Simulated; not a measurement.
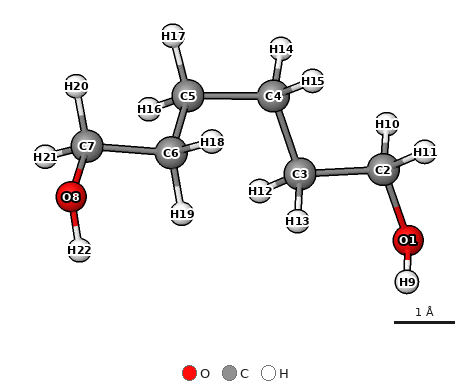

Figure 1. The starting structure (ball-and-stick view, seen at a tilt; atoms are numbered from 1 in the order of the input). Bond lengths as drawn: C–C 1.52 Å, C–H 1.09 to 1.10 Å, C–O 1.41 Å and H–O 0.96 Å.

C₆H₁₄O₂: molecular dynamics (part 1 of 3)

- system: C₆H₁₄O₂, SMILES OCCCCCCO
- method: RKS revPBE/6-31G*

The geometry comes from this level: PBE0-D4/def2-TZVP. Figures and captions count atoms from 1; the log counts them from 0 in places.

Log:
```
Functional definition: revPBE
  name "revPBE"
  cite "Zhang & Yang, Phys. Rev. Lett. 80, 890 (1998) doi:10.1103/PhysRevLett.80.890"
  cite "Perdew, Burke & Ernzerhof, Phys. Rev. Lett. 77, 3865 (1996) doi:10.1103/PhysRevLett.77.3865"
  parameter kappa = 1.245
  parameter beta = 0.06672455060314922
  exchange = pbe_x(kappa = kappa, mu = beta*pi^2/3)
  correlation = pbe_c(beta = beta)
1896 factors; their error is unknown
mean field evaluation 1: about -10525.1344 eV, gradient 8.3e1 eV
mean field evaluation 2: about -10507.5368 eV, gradient 1.2e2 eV
mean field evaluation 4: about -10540.4915 eV, gradient 6.8e0 eV
mean field evaluation 8: about -10540.5712 eV, gradient 8.6e-2 eV
mean field evaluation 16: about -10540.4328 eV, gradient 2.1e-4 eV
mean field -10540.43277745 eV, -387.3537600094 hartree, gradient 4.6e-5 eV, S^2 0.000000; 0 other end points of the search recorded, 0 dependent functions left out
the calculation of the forces begins
reference -10540.43281520 eV, -387.3537613966 hartree; 33, 33 occupied and 115, 115 virtual orbitals, 1896 factors
md step     0: t =     0.00 fs  T =   286.4 K  F+E_penalty+E_count = -10540.43277745 eV  E_kin = 0.814338 eV  (28 SCF iters)
these checks for a lower state are left out or cut short: starts, cluster_reference, orbital_swaps, neighbouring_geometries, increment
1896 factors; their error is unknown
mean field -10540.40235433 eV, -387.3526419803 hartree, gradient 1.2e-5 eV, S^2 0.000000; 0 other end points of the search recorded, 0 dependent functions left out
[... from here on the field's lines of each further geometry are left out, up to the last ...]
md step     1: t =     1.00 fs  T =   268.0 K  F+E_penalty+E_count = -10540.40235433 eV  E_kin = 0.762027 eV  (31 SCF iters)
md step     2: t =     2.00 fs  T =   218.1 K  F+E_penalty+E_count = -10540.26061429 eV  E_kin = 0.620237 eV  (31 SCF iters)
md step     3: t =     3.00 fs  T =   177.2 K  F+E_penalty+E_count = -10540.11563070 eV  E_kin = 0.503791 eV  (31 SCF iters)
md step     4: t =     4.00 fs  T =   154.0 K  F+E_penalty+E_count = -10540.03906376 eV  E_kin = 0.438063 eV  (31 SCF iters)
md step     5: t =     5.00 fs  T =   162.6 K  F+E_penalty+E_count = -10540.03061959 eV  E_kin = 0.462445 eV  (31 SCF iters)
md step     6: t =     6.00 fs  T =   160.7 K  F+E_penalty+E_count = -10540.01846966 eV  E_kin = 0.456946 eV  (31 SCF iters)
md step     7: t =     7.00 fs  T =   142.9 K  F+E_penalty+E_count = -10539.93685127 eV  E_kin = 0.406417 eV  (31 SCF iters)
md step     8: t =     8.00 fs  T =   130.7 K  F+E_penalty+E_count = -10539.84655430 eV  E_kin = 0.371619 eV  (31 SCF iters)
md step     9: t =     9.00 fs  T =   127.3 K  F+E_penalty+E_count = -10539.85975431 eV  E_kin = 0.362081 eV  (31 SCF iters)
md step    10: t =    10.00 fs  T =   151.8 K  F+E_penalty+E_count = -10539.96149978 eV  E_kin = 0.431642 eV  (31 SCF iters)
md step    11: t =    11.00 fs  T =   182.9 K  F+E_penalty+E_count = -10540.04111923 eV  E_kin = 0.519983 eV  (31 SCF iters)
md step    12: t =    12.00 fs  T =   188.4 K  F+E_penalty+E_count = -10540.04398233 eV  E_kin = 0.535635 eV  (31 SCF iters)
md step    13: t =    13.00 fs  T =   185.3 K  F+E_penalty+E_count = -10540.02274363 eV  E_kin = 0.526938 eV  (31 SCF iters)
md step    14: t =    14.00 fs  T =   195.4 K  F+E_penalty+E_count = -10540.04602288 eV  E_kin = 0.555568 eV  (31 SCF iters)
md step    15: t =    15.00 fs  T =   209.2 K  F+E_penalty+E_count = -10540.09990854 eV  E_kin = 0.595006 eV  (31 SCF iters)
md step    16: t =    16.00 fs  T =   218.6 K  F+E_penalty+E_count = -10540.12557569 eV  E_kin = 0.621649 eV  (31 SCF iters)
md step    17: t =    17.00 fs  T =   225.7 K  F+E_penalty+E_count = -10540.13746700 eV  E_kin = 0.641775 eV  (31 SCF iters)
md step    18: t =    18.00 fs  T =   241.5 K  F+E_penalty+E_count = -10540.16259524 eV  E_kin = 0.686844 eV  (51 SCF iters)
md step    19: t =    19.00 fs  T =   240.0 K  F+E_penalty+E_count = -10540.14927483 eV  E_kin = 0.682432 eV  (31 SCF iters)
the calculation of the forces begins
reference -10540.08887566 eV, -387.3411218516 hartree; 33, 33 occupied and 115, 115 virtual orbitals, 1896 factors
1896 factors; their error is unknown
mean field evaluation 192: about -10540.0888 eV, gradient 1.4e-5 eV
mean field -10540.08883823 eV, -387.3411204760 hartree, gradient 1.4e-5 eV, S^2 0.000000; 1 other end points of the search recorded, 0 dependent functions left out
the calculation of the forces begins
reference -10540.08887566 eV, -387.3411218516 hartree; 33, 33 occupied and 115, 115 virtual orbitals, 1896 factors
md step    20: t =    20.00 fs  T =   227.7 K  F+E_penalty+E_count = -10540.08883823 eV  E_kin = 0.647606 eV  (50 SCF iters)
```

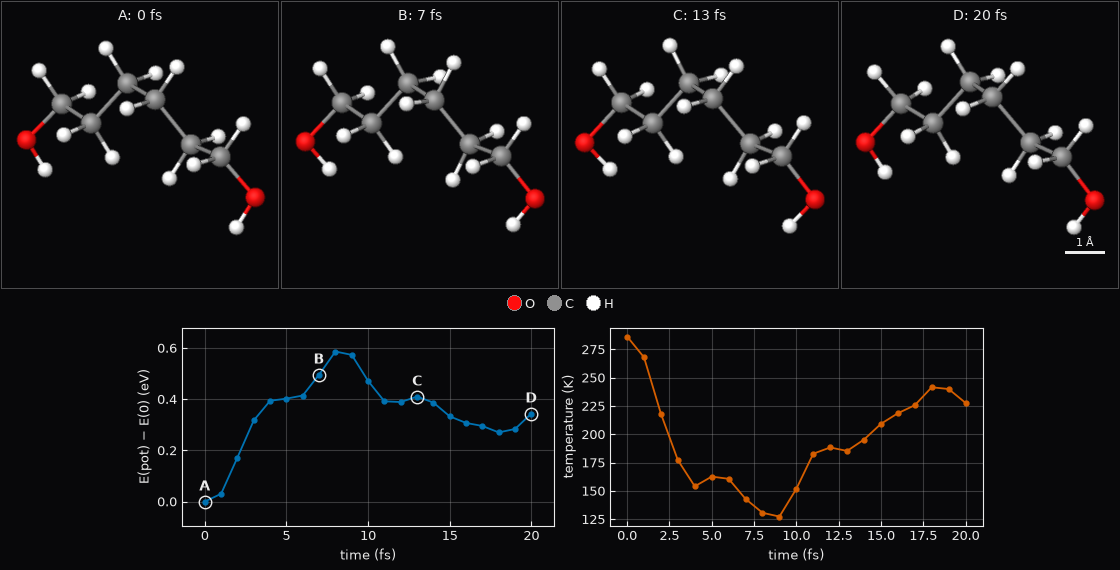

Figure 2. Frames of the molecular dynamics (ball-and-stick, seen at a tilt) above the curves, on which the letters mark them. The trajectory kept here has 21 frames over 20 fs. The temperature starts at 286 K, ranges from 127 to 286 K and averages 206 K over the second half. The potential energy ends 0.344 eV above its first value. After an unweighted best fit of the last frame on the first, the root-mean-square displacement is 0.12 Å, and H9 has moved furthest (0.21 Å).

```
Total energy: -10540.08887566 eV, -387.3411218516 hartree
Atom 0 at    -1.461922    -3.680520     0.525164 Å, force    -0.141466     0.243080    -0.505661 eV/Å
Atom 1 at    -1.360059    -2.437366     1.249528 Å, force     0.578463     0.311922    -1.003930 eV/Å
Atom 2 at    -0.406063    -1.412189     0.545839 Å, force     0.138910    -0.160246     1.560433 eV/Å
Atom 3 at    -0.355780    -0.021298     1.298668 Å, force     1.168007    -2.196835    -0.633798 eV/Å
Atom 4 at     0.752360     0.805347     0.631646 Å, force    -1.113500     1.334240    -0.584935 eV/Å
Atom 5 at     0.394334     1.267809    -0.825946 Å, force    -0.782726     0.334159     0.808430 eV/Å
Atom 6 at     1.312297     2.356966    -1.370201 Å, force    -0.690540     0.949862    -0.870327 eV/Å
Atom 7 at     0.904008     2.800522    -2.700007 Å, force     0.181269     0.020839     0.361468 eV/Å
Atom 8 at    -1.615978    -3.456092    -0.437491 Å, force     0.073183    -0.055000     0.959889 eV/Å
Atom 9 at    -1.022000    -2.682679     2.252604 Å, force     0.485543    -0.355027     0.432724 eV/Å
Atom 10 at    -2.335779    -1.952546     1.424015 Å, force    -0.418940     0.089251    -0.311809 eV/Å
Atom 11 at     0.651193    -1.795231     0.422110 Å, force    -0.804302    -0.021934     0.300038 eV/Å
Atom 12 at    -0.784317    -1.254488    -0.438776 Å, force    -0.487983     0.148642    -1.375447 eV/Å
Atom 13 at    -0.179995    -0.345415     2.346847 Å, force     0.261526     0.818662     0.042489 eV/Å
Atom 14 at    -1.312726     0.469026     1.230006 Å, force    -0.769745     0.474545     0.053321 eV/Å
Atom 15 at     1.679752     0.301389     0.546088 Å, force     1.365736    -1.120615     0.294005 eV/Å
Atom 16 at     0.968226     1.717357     1.194925 Å, force    -0.032808     0.384022     0.380269 eV/Å
Atom 17 at    -0.663355     1.624758    -0.811486 Å, force     0.306415     0.124570    -0.176125 eV/Å
Atom 18 at     0.410112     0.443699    -1.551683 Å, force     0.089943    -0.402788    -0.010572 eV/Å
Atom 19 at     1.312666     3.316287    -0.827222 Å, force    -0.357209    -0.151252     0.472139 eV/Å
Atom 20 at     2.351017     2.048263    -1.342488 Å, force     0.861811    -0.522072    -0.206079 eV/Å
Atom 21 at     0.906811     2.028340    -3.296012 Å, force     0.088413    -0.248023     0.013478 eV/Å
Dipole moment:     0.064211    -0.004040    -0.060773 e Å
```

Trajectory as extended XYZ (Å, eV, eV/Å), 21 frames, from step=0 to step=20:
```
22
Properties=species:S:1:pos:R:3:forces:R:3 step=0 time_fs=0.0 energy=-10540.43278 temperature=286.4
O    -1.4768   -3.6551    0.5414    0.3045  -1.0220   0.5362
C    -1.3572   -2.4064    1.1892   -0.1637   0.0551   0.0184
C    -0.4261   -1.4478    0.4737    0.0831   0.0153  -0.0725
C    -0.2738   -0.1281    1.2137   -0.0344   0.0665   0.1271
C     0.7291    0.8306    0.5856    0.0945   0.0262   0.1102
C     0.3429    1.3202   -0.8013   -0.1022  -0.0444  -0.0024
C     1.3184    2.3459   -1.3436    0.1632  -0.0562  -0.0209
O     0.9530    2.8467   -2.6120   -0.2149   1.1596  -0.1839
H    -1.8285   -3.5041   -0.3396   -0.3330   0.2370  -0.7689
H    -0.9697   -2.6278    2.1874    0.1151  -0.1090   0.3627
H    -2.3431   -1.9372    1.3245   -0.3927   0.2330   0.1107
H     0.5514   -1.9292    0.3571    0.3323  -0.1859  -0.0594
H    -0.8119   -1.2700   -0.5377   -0.1273   0.0403  -0.3595
H     0.0354   -0.3356    2.2444    0.1045  -0.0642   0.3874
H    -1.2503    0.3668    1.2839   -0.3469   0.1761   0.0516
H     1.7122    0.3460    0.5418    0.3604  -0.1552   0.0018
H     0.8479    1.6978    1.2450    0.0574   0.3137   0.2519
H    -0.6581    1.7657   -0.7783   -0.3522   0.1553  -0.0191
H     0.2952    0.4752   -1.4992   -0.0294  -0.2815  -0.2586
H     1.3520    3.2154   -0.6814    0.0304   0.3332   0.2116
H     2.3327    1.9202   -1.3658    0.4352  -0.1677   0.0573
H     0.9252    2.1110   -3.2289    0.0160  -0.7252  -0.4816
22
Properties=species:S:1:pos:R:3:forces:R:3 step=1 time_fs=1.0 energy=-10540.40235 temperature=268.0
O    -1.4761   -3.6553    0.5421   -0.1097  -0.7578  -0.7026
C    -1.3523   -2.4091    1.1933   -0.5724   0.2374   0.4275
C    -0.4276   -1.4414    0.4801   -0.5889   0.0027  -0.5574
C    -0.2744   -0.1294    1.2089   -0.8195   0.9854   0.3025
C     0.7267    0.8321    0.5871    0.6994  -0.6714  -0.2611
C     0.3435    1.3202   -0.8005   -0.1562  -0.3457  -0.2647
C     1.3221    2.3466   -1.3404    0.2962  -0.3429  -0.4935
O     0.9503    2.8439   -2.6216   -0.1410   1.1687   0.2535
H    -1.8305   -3.4818   -0.3659    0.1694  -0.0252   0.4857
H    -0.9719   -2.6304    2.2114   -0.0490  -0.0208  -0.1123
H    -2.3545   -1.9342    1.3128    0.0285   0.0506   0.1489
H     0.5401   -1.9045    0.3780    0.9101  -0.4960  -0.1528
H    -0.8131   -1.2932   -0.5584    0.0704   0.0644   0.2493
H     0.0508   -0.2992    2.2351    0.1201  -0.3162   0.5741
H    -1.2616    0.3967    1.3098    0.2562  -0.2653  -0.1131
H     1.7159    0.2982    0.5471   -0.2755   0.3981  -0.0113
H     0.8509    1.6958    1.2351    0.1456   0.4668   0.4781
H    -0.6664    1.7630   -0.7792   -0.1238   0.0934  -0.0249
H     0.2947    0.4578   -1.4962   -0.0108   0.0512  -0.0626
H     1.3402    3.2036   -0.6707    0.1199   0.5294   0.2323
H     2.3495    1.9201   -1.3846    0.0279   0.0004   0.1921
H     0.9291    2.0954   -3.2193    0.0032  -0.8072  -0.5878
22
Properties=species:S:1:pos:R:3:forces:R:3 step=2 time_fs=2.0 energy=-10540.26061 temperature=218.1
O    -1.4751   -3.6564    0.5424   -0.3912  -0.4715  -1.6021
C    -1.3479   -2.4111    1.1970   -0.9519   0.3547   0.7162
C    -0.4295   -1.4358    0.4853   -0.9483  -0.1442  -0.9175
C    -0.2768   -0.1296    1.2047   -1.2915   1.7116   0.6767
C     0.7255    0.8329    0.5888    1.0172  -1.1062  -0.4854
C     0.3443    1.3200   -0.7999   -0.3220  -0.5977  -0.4842
C     1.3254    2.3469   -1.3371    0.4377  -0.4381  -0.8208
O     0.9478    2.8417   -2.6308   -0.0881   0.6305   0.2226
H    -1.8296   -3.4594   -0.3899    0.5191  -0.2749   1.4012
H    -0.9760   -2.6345    2.2318   -0.1641   0.0630  -0.4831
H    -2.3648   -1.9296    1.3000    0.3831  -0.1150   0.2009
H     0.5366   -1.8862    0.3988    1.1953  -0.6471  -0.2251
H    -0.8159   -1.3146   -0.5761    0.2419   0.1101   0.7295
H     0.0649   -0.2659    2.2324    0.0666  -0.5130   0.5287
H    -1.2711    0.4236    1.3355    0.6685  -0.6104  -0.2883
H     1.7155    0.2561    0.5531   -0.6579   0.8325  -0.0325
H     0.8522    1.6960    1.2318    0.2163   0.4909   0.5745
H    -0.6785    1.7621   -0.7820    0.2189  -0.0252  -0.0265
H     0.2954    0.4385   -1.4922    0.0061   0.3888   0.1177
H     1.3280    3.1977   -0.6567    0.2057   0.5248   0.1134
H     2.3662    1.9195   -1.4039   -0.3632   0.1672   0.3440
H     0.9353    2.0695   -3.2170    0.0019  -0.3309  -0.2598
22
Properties=species:S:1:pos:R:3:forces:R:3 step=3 time_fs=3.0 energy=-10540.11563 temperature=177.2
O    -1.4743   -3.6581    0.5420   -0.4786  -0.2341  -1.9799
C    -1.3439   -2.4125    1.2012   -1.2559   0.4070   0.7838
C    -0.4329   -1.4306    0.4892   -0.7722  -0.4952  -1.0752
C    -0.2805   -0.1290    1.2014   -1.3678   2.1775   1.1584
C     0.7252    0.8326    0.5900    1.1123  -1.1817  -0.4718
C     0.3444    1.3187   -0.7991   -0.3801  -0.7045  -0.6084
C     1.3290    2.3469   -1.3341    0.4346  -0.3294  -0.9435
O     0.9452    2.8404   -2.6399   -0.0164  -0.2134  -0.0185
H    -1.8242   -3.4414   -0.4033    0.6604  -0.4384   1.8124
H    -0.9826   -2.6374    2.2456   -0.1988   0.1078  -0.6583
H    -2.3697   -1.9246    1.2869    0.5835  -0.2319   0.2666
H     0.5432   -1.8739    0.4173    1.0393  -0.5896  -0.2593
H    -0.8178   -1.3353   -0.5858    0.3329   0.1892   0.9709
H     0.0798   -0.2372    2.2351   -0.0572  -0.6680   0.2910
H    -1.2713    0.4426    1.3571    0.7749  -0.7738  -0.4175
H     1.7088    0.2225    0.5591   -0.7920   1.1088  -0.0618
H     0.8534    1.6983    1.2379    0.2455   0.3130   0.4668
H    -0.6869    1.7622   -0.7847    0.4531  -0.1151  -0.0229
H     0.2961    0.4219   -1.4849    0.0149   0.6095   0.1974
H     1.3160    3.1981   -0.6392    0.2899   0.3173  -0.1509
H     2.3777    1.9175   -1.4199   -0.6105   0.2981   0.4720
H     0.9446    2.0374   -3.2194   -0.0117   0.4470   0.2489
```

The run behind this (22 atoms in its input) took 70 s on 2 threads of AMD EPYC 7R13. Launch command: `dft run in.yaml --threads 2 --pin off --events-out ev --progress --plain --max-ram 22528MiB --backend cpu`. The host was shared with other jobs. The program was a development build.
